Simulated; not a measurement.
## Run report: Si$_{2}$NH$_{5}$ClF, molecular dynamics (part 1 of 2)

The run: molecular dynamics of Si$_{2}$NH$_{5}$ClF. Method and program: RKS revPBE-d3bjatm/6-31G*.

The geometry comes from this level: PBE0-D4/def2-TZVP.

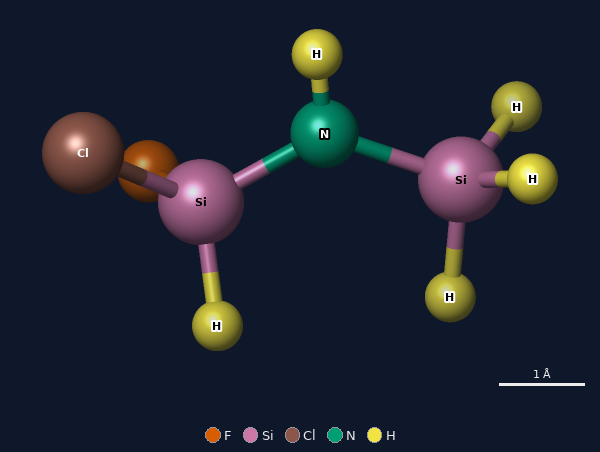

*The structure as given in the input (ball-and-stick view, seen at a tilt).*

Bond lengths as drawn: Cl–Si 2.04 Å, F–Si 1.59 Å, H–N 1.01 Å, H–Si 1.47 to 1.49 Å and N–Si 1.69 to 1.74 Å.

## The input
```yaml
crystal:
  periodic: [false, false, false]
  atoms:
    - {symbol: F, position_ang: [-1.264265, 0.121759, 2.206985]}
    - {symbol: Si, position_ang: [0.148107, 0.145174, 1.474875]}
    - {symbol: Cl, position_ang: [1.261328, 1.541073, 2.463440]}
    - {symbol: N, position_ang: [0.030205, 0.581572, -0.158574]}
    - {symbol: Si, position_ang: [-0.170352, -0.468550, -1.526580]}
    - {symbol: H, position_ang: [0.732340, -1.196469, 1.618180]}
    - {symbol: H, position_ang: [0.019897, 1.575133, -0.347648]}
    - {symbol: H, position_ang: [-1.479567, -0.251673, -2.195086]}
    - {symbol: H, position_ang: [0.904599, -0.243649, -2.527134]}
    - {symbol: H, position_ang: [-0.099193, -1.855671, -1.005559]}
basis:
  gaussian: {orbitals: "6-31G*"}
hamiltonian: {xc: {name: revPBE}, dispersion: d3bjatm}
md: {timestep: 1 fs, n_steps: 20, ensemble: nvt_langevin, temperature: 1000, initial_velocities: maxwell_boltzmann, friction: 0.01, seed: 703}
```

Launch command:
```bash
dft run in.yaml --threads 4 --pin off --events-out ev --progress --plain --max-ram 10444MiB
```

## Output
```
Functional definition: revPBE
  name "revPBE"
  cite "Zhang & Yang, Phys. Rev. Lett. 80, 890 (1998) doi:10.1103/PhysRevLett.80.890"
  cite "Perdew, Burke & Ernzerhof, Phys. Rev. Lett. 77, 3865 (1996) doi:10.1103/PhysRevLett.77.3865"
  parameter kappa = 1.245
  parameter beta = 0.06672455060314922
  exchange = pbe_x(kappa = kappa, mu = beta*pi^2/3)
  correlation = pbe_c(beta = beta)
1167 factors; their error is unknown
mean field evaluation 1: about -32553.3629 eV, gradient 6.6e1 eV
mean field evaluation 2: about -32526.7674 eV, gradient 1.2e2 eV
mean field evaluation 4: about -32561.5268 eV, gradient 8.8e0 eV
mean field evaluation 8: about -32561.6684 eV, gradient 1.6e-1 eV
mean field evaluation 16: about -32561.5824 eV, gradient 6.7e-5 eV
mean field -32561.58235132 eV, -1196.6160803780 hartree, gradient 6.7e-5 eV, S^2 0.000000; 0 other end points of the search recorded, 0 dependent functions left out
the calculation of the forces begins
reference -32561.58240186 eV, -1196.6160822351 hartree; 33, 33 occupied and 64, 64 virtual orbitals, 1167 factors
md step     0: t =     0.00 fs  T =   900.0 K  F+E_penalty+E_count = -32562.18668940 eV  E_kin = 1.163340 eV  (26 SCF iters)
these checks for a lower state are left out or cut short: starts, cluster_reference, orbital_swaps, neighbouring_geometries, increment
1167 factors; their error is unknown
mean field -32561.54444283 eV, -1196.6146872664 hartree, gradient 1.1e-5 eV, S^2 0.000000; 0 other end points of the search recorded, 0 dependent functions left out
[... from here on the field's lines of each further geometry are left out, up to the last ...]
md step     1: t =     1.00 fs  T =   809.4 K  F+E_penalty+E_count = -32562.14772071 eV  E_kin = 1.046210 eV  (29 SCF iters, 3 dispersion substeps)
md step     2: t =     2.00 fs  T =   706.5 K  F+E_penalty+E_count = -32562.06033179 eV  E_kin = 0.913228 eV  (28 SCF iters, 3 dispersion substeps)
md step     3: t =     3.00 fs  T =   682.1 K  F+E_penalty+E_count = -32561.96187326 eV  E_kin = 0.881702 eV  (29 SCF iters, 3 dispersion substeps)
md step     4: t =     4.00 fs  T =   594.3 K  F+E_penalty+E_count = -32561.87700931 eV  E_kin = 0.768207 eV  (28 SCF iters, 3 dispersion substeps)
md step     5: t =     5.00 fs  T =   590.7 K  F+E_penalty+E_count = -32561.82104940 eV  E_kin = 0.763576 eV  (28 SCF iters, 3 dispersion substeps)
md step     6: t =     6.00 fs  T =   539.5 K  F+E_penalty+E_count = -32561.79474533 eV  E_kin = 0.697376 eV  (29 SCF iters, 3 dispersion substeps)
md step     7: t =     7.00 fs  T =   541.4 K  F+E_penalty+E_count = -32561.76746957 eV  E_kin = 0.699767 eV  (28 SCF iters, 3 dispersion substeps)
md step     8: t =     8.00 fs  T =   551.0 K  F+E_penalty+E_count = -32561.72307732 eV  E_kin = 0.712220 eV  (29 SCF iters, 3 dispersion substeps)
md step     9: t =     9.00 fs  T =   527.9 K  F+E_penalty+E_count = -32561.66725170 eV  E_kin = 0.682425 eV  (28 SCF iters, 3 dispersion substeps)
md step    10: t =    10.00 fs  T =   458.2 K  F+E_penalty+E_count = -32561.62490719 eV  E_kin = 0.592330 eV  (28 SCF iters, 3 dispersion substeps)
md step    11: t =    11.00 fs  T =   473.0 K  F+E_penalty+E_count = -32561.62966429 eV  E_kin = 0.611445 eV  (29 SCF iters, 3 dispersion substeps)
md step    12: t =    12.00 fs  T =   535.1 K  F+E_penalty+E_count = -32561.69782751 eV  E_kin = 0.691671 eV  (29 SCF iters, 3 dispersion substeps)
md step    13: t =    13.00 fs  T =   666.3 K  F+E_penalty+E_count = -32561.79889794 eV  E_kin = 0.861224 eV  (29 SCF iters, 3 dispersion substeps)
md step    14: t =    14.00 fs  T =   745.2 K  F+E_penalty+E_count = -32561.87535594 eV  E_kin = 0.963184 eV  (28 SCF iters, 3 dispersion substeps)
md step    15: t =    15.00 fs  T =   784.2 K  F+E_penalty+E_count = -32561.88884343 eV  E_kin = 1.013596 eV  (30 SCF iters, 3 dispersion substeps)
md step    16: t =    16.00 fs  T =   764.4 K  F+E_penalty+E_count = -32561.86852834 eV  E_kin = 0.988118 eV  (29 SCF iters, 3 dispersion substeps)
md step    17: t =    17.00 fs  T =   764.0 K  F+E_penalty+E_count = -32561.86355771 eV  E_kin = 0.987513 eV  (29 SCF iters, 3 dispersion substeps)
md step    18: t =    18.00 fs  T =   832.9 K  F+E_penalty+E_count = -32561.88311320 eV  E_kin = 1.076644 eV  (28 SCF iters, 3 dispersion substeps)
md step    19: t =    19.00 fs  T =   833.8 K  F+E_penalty+E_count = -32561.88725910 eV  E_kin = 1.077763 eV  (30 SCF iters, 3 dispersion substeps)
the calculation of the forces begins
reference -32561.25413065 eV, -1196.6040184905 hartree; 33, 33 occupied and 64, 64 virtual orbitals, 1167 factors
1167 factors; their error is unknown
mean field evaluation 192: about -32561.2541 eV, gradient 1.9e-3 eV
mean field -32561.25408006 eV, -1196.6040166316 hartree, gradient 1.8e-5 eV, S^2 0.000000; 1 other end points of the search recorded, 0 dependent functions left out
the calculation of the forces begins
reference -32561.25413065 eV, -1196.6040184905 hartree; 33, 33 occupied and 64, 64 virtual orbitals, 1167 factors
md step    20: t =    20.00 fs  T =   794.8 K  F+E_penalty+E_count = -32561.85348848 eV  E_kin = 1.027384 eV  (28 SCF iters, 3 dispersion substeps)
```

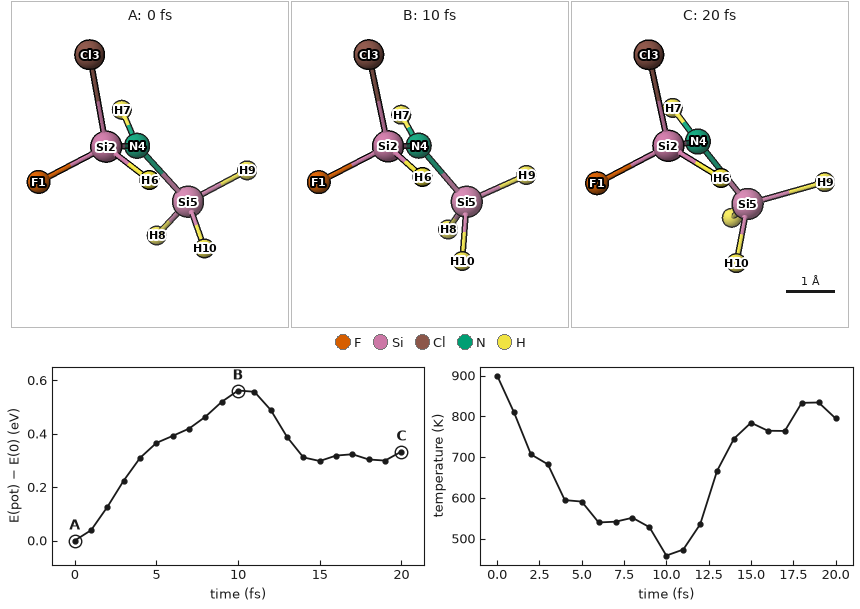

*Frames of the molecular dynamics (ball-and-stick, seen at a tilt) above the curves, on which the letters mark them.*

The trajectory kept here has 21 frames over 20 fs. The temperature starts at 900 K, ranges from 458 to 900 K and averages 696 K over the second half. The potential energy ends 0.333 eV above its first value. After an unweighted best fit of the last frame on the first, the root-mean-square displacement is 0.34 Å.

```
Total energy: -32561.85353907 eV, -1196.6260463437 hartree
Atom 0 at    -1.251523     0.199073     2.295437 Å, force     1.325566    -0.304078    -0.685178 eV/Å
Atom 1 at     0.217553     0.194172     1.475516 Å, force    -1.157957    -0.647967     0.275218 eV/Å
Atom 2 at     1.304183     1.642178     2.415955 Å, force     0.413995     0.349776     0.332142 eV/Å
Atom 3 at     0.064246     0.635650    -0.179416 Å, force    -0.367285     0.196764    -0.034175 eV/Å
Atom 4 at    -0.242206    -0.604239    -1.437224 Å, force     1.549744     0.125376    -0.787782 eV/Å
Atom 5 at     0.908712    -1.156988     1.460500 Å, force    -0.414557     0.409641     0.373825 eV/Å
Atom 6 at    -0.109510     1.653831    -0.276712 Å, force     0.049338    -0.637985    -0.535551 eV/Å
Atom 7 at    -1.218633    -0.104661    -2.478678 Å, force     0.122073    -0.038938     0.236222 eV/Å
Atom 8 at     1.175406    -0.978862    -2.248542 Å, force    -1.727378     0.345212     1.009332 eV/Å
Atom 9 at    -0.800247    -1.824969    -0.736245 Å, force     0.206460     0.202199    -0.184052 eV/Å
Dipole moment:    -0.055546    -0.037329    -0.366083 e Å
```

## Trajectory as extended XYZ (Å, eV, eV/Å), 20 of the 21 frames kept, from step=0 to step=20
```
10
Properties=species:S:1:pos:R:3:forces:R:3 step=0 time_fs=0.0 energy=-32562.18669 temperature=900.0
F    -1.2643    0.1218    2.2070   -1.1771  -0.0306   0.6158
Si    0.1481    0.1452    1.4749    0.5530  -0.4423  -0.0150
Cl    1.2613    1.5411    2.4634    0.4254   0.4735   0.2867
N     0.0302    0.5816   -0.1586    0.1237   0.1919  -0.1467
Si   -0.1704   -0.4686   -1.5266   -0.0487  -0.2855  -0.3321
H     0.7323   -1.1965    1.6182    0.1711  -0.2528  -0.0245
H     0.0199    1.5751   -0.3476   -0.0063   0.5418  -0.1014
H    -1.4796   -0.2517   -2.1951   -0.2425   0.0173  -0.1510
H     0.9046   -0.2436   -2.5271    0.1905   0.0209  -0.2095
H    -0.0992   -1.8557   -1.0056    0.0109  -0.2342   0.0777
10
Properties=species:S:1:pos:R:3:forces:R:3 step=1 time_fs=1.0 energy=-32562.14772 temperature=809.4
F    -1.2576    0.1257    2.2084   -1.2892  -0.0015   0.6097
Si    0.1490    0.1482    1.4702    0.5050  -0.0491   0.1842
Cl    1.2621    1.5467    2.4619    0.3990   0.4725   0.2195
N     0.0286    0.5718   -0.1642    0.1293   1.1433  -0.2003
Si   -0.1735   -0.4767   -1.5166   -0.1299  -0.0619  -1.3935
H     0.7288   -1.1681    1.6599    0.3491  -0.6287  -0.0861
H     0.0066    1.5802   -0.3727    0.0300  -0.2159   0.1178
H    -1.4839   -0.2526   -2.2324    0.0834   0.0171   0.0897
H     0.9161   -0.2623   -2.5573   -0.1798  -0.1120   0.2693
H    -0.1680   -1.8438   -0.9893    0.1030  -0.5638   0.1898
10
Properties=species:S:1:pos:R:3:forces:R:3 step=2 time_fs=2.0 energy=-32562.06033 temperature=706.5
F    -1.2519    0.1291    2.2109   -1.3662   0.0328   0.5809
Si    0.1499    0.1518    1.4658    0.4748   0.2088   0.4150
Cl    1.2632    1.5523    2.4608    0.3738   0.4744   0.1554
N     0.0276    0.5634   -0.1688    0.1176   1.7803  -0.2556
Si   -0.1764   -0.4843   -1.5070   -0.1884  -0.1494  -2.2334
H     0.7256   -1.1459    1.7031    0.4753  -0.8715  -0.1518
H    -0.0096    1.5795   -0.3998    0.0819  -0.6661   0.3121
H    -1.4868   -0.2498   -2.2668    0.3540   0.0055   0.3131
H     0.9293   -0.2808   -2.5857   -0.4844  -0.2154   0.6811
H    -0.2293   -1.8438   -0.9666    0.1614  -0.5993   0.1833
10
Properties=species:S:1:pos:R:3:forces:R:3 step=3 time_fs=3.0 energy=-32561.96187 temperature=682.1
F    -1.2466    0.1312    2.2141   -1.4047   0.0654   0.5308
Si    0.1512    0.1553    1.4617    0.4842   0.2822   0.6760
Cl    1.2641    1.5578    2.4600    0.3517   0.4814   0.0960
N     0.0274    0.5564   -0.1730    0.0937   2.1170  -0.2658
Si   -0.1794   -0.4915   -1.4978   -0.2622  -0.4890  -2.8169
H     0.7262   -1.1308    1.7472    0.5196  -0.9310  -0.2393
H    -0.0244    1.5723   -0.4260    0.1360  -0.8212   0.4571
H    -1.4848   -0.2496   -2.3011    0.5413   0.0028   0.5057
H     0.9420   -0.2986   -2.6035   -0.6822  -0.2897   0.9680
H    -0.2875   -1.8522   -0.9394    0.2226  -0.4179   0.0884
10
Properties=species:S:1:pos:R:3:forces:R:3 step=4 time_fs=4.0 energy=-32561.87701 temperature=594.3
F    -1.2422    0.1325    2.2175   -1.4169   0.0964   0.4700
Si    0.1526    0.1587    1.4580    0.5659   0.1292   0.9465
Cl    1.2648    1.5635    2.4590    0.3304   0.4877   0.0395
N     0.0271    0.5505   -0.1778    0.0762   2.3084  -0.1587
Si   -0.1824   -0.4975   -1.4890   -0.3723  -1.0581  -3.1557
H     0.7304   -1.1257    1.7919    0.4598  -0.7592  -0.3721
H    -0.0380    1.5622   -0.4487    0.1850  -0.8177   0.5535
H    -1.4759   -0.2529   -2.3320    0.6253   0.0219   0.6399
H     0.9516   -0.3173   -2.6059   -0.7647  -0.3374   1.1119
H    -0.3470   -1.8675   -0.9094    0.3114  -0.0712  -0.0749
10
Properties=species:S:1:pos:R:3:forces:R:3 step=5 time_fs=5.0 energy=-32561.82105 temperature=590.7
F    -1.2385    0.1337    2.2213   -1.3961   0.1193   0.4006
Si    0.1542    0.1623    1.4549    0.6887  -0.1654   1.2129
Cl    1.2653    1.5695    2.4584    0.3100   0.4931  -0.0101
N     0.0267    0.5468   -0.1827    0.0715   2.2961   0.0564
Si   -0.1853   -0.5028   -1.4810   -0.5060  -1.6649  -3.2414
H     0.7396   -1.1276    1.8344    0.3234  -0.4373  -0.5428
H    -0.0527    1.5497   -0.4655    0.2196  -0.6322   0.5773
H    -1.4590   -0.2571   -2.3531    0.5857   0.0618   0.6840
H     0.9534   -0.3388   -2.5913   -0.7199  -0.3620   1.1071
H    -0.4065   -1.8844   -0.8805    0.4233   0.2916  -0.2440
```

A run of the calculation behind this (10 atoms in its input) took 24 s on 4 threads of Arm Neoverse V1. The host was shared, and the program was a development build.
